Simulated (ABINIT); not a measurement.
# How the form of the self-energy moves the gap of NaCoO2 (P6_3/mmc), part 2 of 2

Aim: compare treatments of exchange, screening and correlation for the gap of NaCoO2 (P6_3/mmc).

ABINIT 10.8.3; LDA and many-body steps on it, plane waves. Known limits of the many-body steps: not at the basis limit; no spin polarisation; d states lean on the start; coarse k mesh.

So far. Step 4 (G0W0, Godby-Needs plasmon pole): The gap on the mesh goes from 0.83 eV to 1.84 eV, a correction of +1.01 eV. Step 5 (G0W0, Hybertsen-Louie plasmon pole): Against G0W0 in ABINIT (3×3×1 mesh, 106 bands, screening to 114.3 eV, Godby-Needs plasmon pole), the gap moves by +1.380 eV.

### 6. G0W0, von der Linden-Horsch plasmon pole

Level of this step: G0W0 on LDA, plane waves, norm-conserving pseudopotentials (ABINIT).

Input file run.abi:

```
acell 3*1.0 Angstrom
rprim 
  2.877190663968 0.000000000007 0.000000000000
  -1.438595331990 2.491720206524 0.000000000000
  0.000000000000 0.000000000000 10.389859300000
ntypat 3
znucl 11 27 8
natom 8
typat 1 1 2 2 3 3 3 3
xred 
  0.666666666667 0.333333333333 0.250000000000
  0.333333333333 0.666666666667 0.750000000000
  -0.000000000000 -0.000000000000 0.500000000000
  -0.000000000000 -0.000000000000 0.000000000000
  0.333333333333 0.666666666667 0.404821040000
  0.666666666667 0.333333333333 0.595178960000
  0.666666666667 0.333333333333 0.904821040000
  0.333333333333 0.666666666667 0.095178960000
pp_dirpath "pseudos"
pseudos "Na.upf, Co.upf, O.upf"
ecut 42
ngkpt 3 3 1
nshiftk 1
shiftk 0 0 0
kptopt 1
chksymbreak 0
istwfk *1
occopt 1
irdwfk 1
optdriver 4
nband 106
gwcalctyp 0
ecutsigx 42
symsigma 1
nkptgw 2
kptgw 
  0.0000000000 0.0000000000 0.0000000000
  0.3333333333 0.0000000000 0.0000000000
bdgw 
  37 40
  37 40
ecuteps 4.2
irdscr 1
ppmodel 3
indata_prefix "in"
outdata_prefix "out"
tmpdata_prefix "tmp"
```

Run with:

```sh
$ OMP_NUM_THREADS=1 mpirun -n 4 abinit run.abi > log
```

Numbers of over 12 decimals in the logs are rounded to 6 here.

Output:

```text
.Version 10.8.3 of ABINIT. v10.8.2 released Aug 2026.

 Symmetries : space group P6_3/m m c (#194); Bravais hP (primitive hexag.)
[... echo of the input left out ...]
== DATASET  1 ==================================================================
-   mpi_nproc: 4, omp_nthreads: 1 (-1 if OMP is not activated)

--- !DatasetInfo
iteration_state: {dtset: 1, }
dimensions: {natom: 8, nkpt: 3, mband: 106, nsppol: 1, nspinor: 1, nspden: 1, mpw: 6582, }
cutoff_energies: {ecut:  42.0, pawecutdg:  -1.0, }
[...]
Band     E0 <VxcDFT>   SigX SigC(E0)      Z dSigC/dE  Sig(E)    E-E0       E
[...]
39   7.285 -26.933 -20.826  -3.992   0.843  -0.186 -25.149   1.784   9.069
       40   7.677 -27.640 -21.766  -3.639   0.838  -0.193 -25.767   1.874   9.550

== END DATASET(S) ==============================================================
================================================================================

 -outvars: echo values of variables after computation  --------
           etotal      0.0000000000E+00
            nband         106
             nkpt           3
          spgroup         194
 [... the other variables as echoed above ...]

 Calculation completed.
```

Run time: 5.2 s. Hardware: 4 MPI ranks of Intel Xeon 6975P-C (Granite Rapids), shared host; peak memory 0.46 GiB; 20 s of CPU time.

Numbers from this step:

```yaml
g0w0_gap_on_the_points_computed: 2.033 eV
starting_gap_on_the_mesh: 0.8289 eV
k_of_the_valence_top: 0, 0, 0
k_of_the_conduction_bottom: 0.3333, 0, 0
least_direct_g0w0_gap_on_the_computed_points: 2.063 eV
```

Against G0W0 in ABINIT (3×3×1 mesh, 106 bands, screening to 114.3 eV, Godby-Needs plasmon pole), the gap moves by +0.197 eV.

### 7. One-shot Hartree-Fock

This step: one-shot Hartree-Fock on LDA, plane waves, norm-conserving pseudopotentials.

Changes to run.abi since step 6:

```diff
@@ -30,4 +30,4 @@
 optdriver 4
-nband 106
-gwcalctyp 0
+nband 42
+gwcalctyp 5
 ecutsigx 42
@@ -41,5 +41,4 @@
   37 40
-ecuteps 4.2
-irdscr 1
-ppmodel 3
+ixc_sigma 40
+fftgw 31
 indata_prefix "in"
```

Output:

```text
.Version 10.8.3 of ABINIT. v10.8.2 released Aug 2026.

 Symmetries : space group P6_3/m m c (#194); Bravais hP (primitive hexag.)
[... echo of the input left out ...]
== DATASET  1 ==================================================================
-   mpi_nproc: 4, omp_nthreads: 1 (-1 if OMP is not activated)

--- !DatasetInfo
iteration_state: {dtset: 1, }
dimensions: {natom: 8, nkpt: 3, mband: 42, nsppol: 1, nspinor: 1, nspden: 1, mpw: 6582, }
cutoff_energies: {ecut:  42.0, pawecutdg:  -1.0, }
[...]
Band     E0 <VxcDFT>   SigX SigC(E0)      Z dSigC/dE  Sig(E)    E-E0       E
[...]
39   7.285 -26.933 -20.826   0.000   1.000   0.000 -20.826   6.107  13.392
       40   7.677 -27.640 -21.766   0.000   1.000   0.000 -21.766   5.874  13.551

== END DATASET(S) ==============================================================
================================================================================

 -outvars: echo values of variables after computation  --------
           etotal      0.0000000000E+00
            nband          42
             nkpt           3
          spgroup         194
 [... the other variables as echoed above ...]

 Calculation completed.
```

Run time: 4 s. Hardware: 4 MPI ranks; peak memory 0.36 GiB; 15 s of CPU time.

Numbers from this step:

* quasiparticle gap on the points computed: 14.06 eV
* starting gap on the mesh: 0.8289 eV
* k of the valence top: 0, 0, 0
* k of the conduction bottom: 0.3333, 0, 0
* least direct quasiparticle gap on the computed points: 14.43 eV

Against G0W0 in ABINIT (3×3×1 mesh, 106 bands, screening to 114.3 eV, Godby-Needs plasmon pole), the gap moves by +12.228 eV.

### 8. Side by side

Times are wall times on 4 MPI ranks of Intel Xeon 6975P-C (Granite Rapids), shared host, good to a factor of about two. A run's time includes the screening step that it read.

```csv
run,mesh,bands,screening cutoff (eV),DFT gap (eV),gap on the mesh (eV),direct (eV),ε∞ used,time
"G0W0, Godby-Needs plasmon pole",3×3×1,106,114.3,0.829,1.836,1.896,9.29,29 s
"G0W0, Hybertsen-Louie plasmon pole",3×3×1,106,114.3,0.829,3.216,3.264,9.29,29 s
"G0W0, von der Linden-Horsch plasmon pole",3×3×1,106,114.3,0.829,2.033,2.063,9.29,28 s
one-shot Hartree-Fock,3×3×1,-,-,0.829,14.064,14.430,-,4 s
```

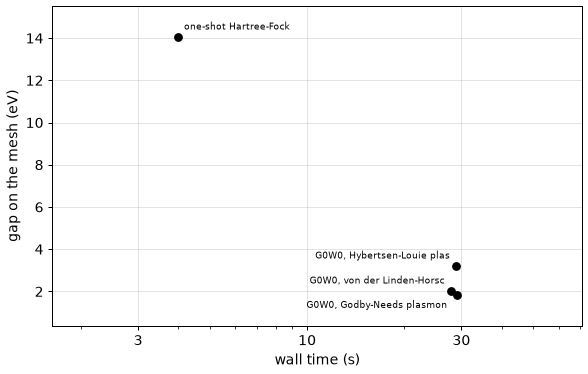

Result against wall time.

### 9. Outcome

```yaml
g0w0_godby_needs_plasmon_pole: 1.836 eV
g0w0_hybertsen_louie_plasmon_pole: 3.216 eV
g0w0_von_der_linden_horsch_plasmon_pole: 2.033 eV
one_shot_hartree_fock: 14.064 eV
known_limits: not at the basis limit; no spin polarisation; d states lean on the start; coarse k mesh
```

In words: G0W0, Hybertsen-Louie plasmon pole: +1.380 eV against G0W0, Godby-Needs plasmon pole. G0W0, von der Linden-Horsch plasmon pole: +0.197 eV against G0W0, Godby-Needs plasmon pole. One-shot Hartree-Fock: +12.228 eV against G0W0, Godby-Needs plasmon pole. Bare exchange alone opens the gap to 14.06 eV; against G0W0, correlation takes back 12.23 eV. Bands and cutoff are finite, so the gap is not at the basis limit. The miss can reach some tenths of an eV and take either sign; the mesh is an error of its own. In the G0W0 runs levels were corrected at 2 k points alone, so a gap called «on the mesh» is the least over those, and an edge elsewhere would be missed. A denser mesh or path gives a starting gap of 0.60 eV: the GW mesh misses a band edge, so its gaps are not the fundamental one. The 3×3×1 mesh is coarse for this cell, which bears on the long-range parts of exchange and screening. The runs have no spin polarisation. For a closed low-spin shell that is the natural state; where a d or f shell is open it is a constraint, and the gap is then not the crystal's own. With d states at the gap, one-shot GW leans hard on its start.

[Paths, hosts, dates, memory and timing lines, banners, echoed tables and standing remarks are left out of the program output.]

[Logs are printed without paths, hosts, clocks, repeated set-up lines and the standing remarks that a program may print on its own settings, such as how far it seeks lower states.]

[Runs of the session that timed out or met a known fault of the program may be left out.]

[Hosts, paths, dates, database ids (printed as entryN), source tags and the programs' standing remarks are cut or masked in the printed files.]

[G0W0 gaps are taken among the corrected bands and points alone; a level outside them can change the order at an edge.]

[Where the unnamed code stands beside ABINIT at settings called matched, ABINIT's density can come from a denser mesh and the files from another edition; pairs whose starting gaps differed by over 0.03 eV were left out, so agreement reads better than it is.]
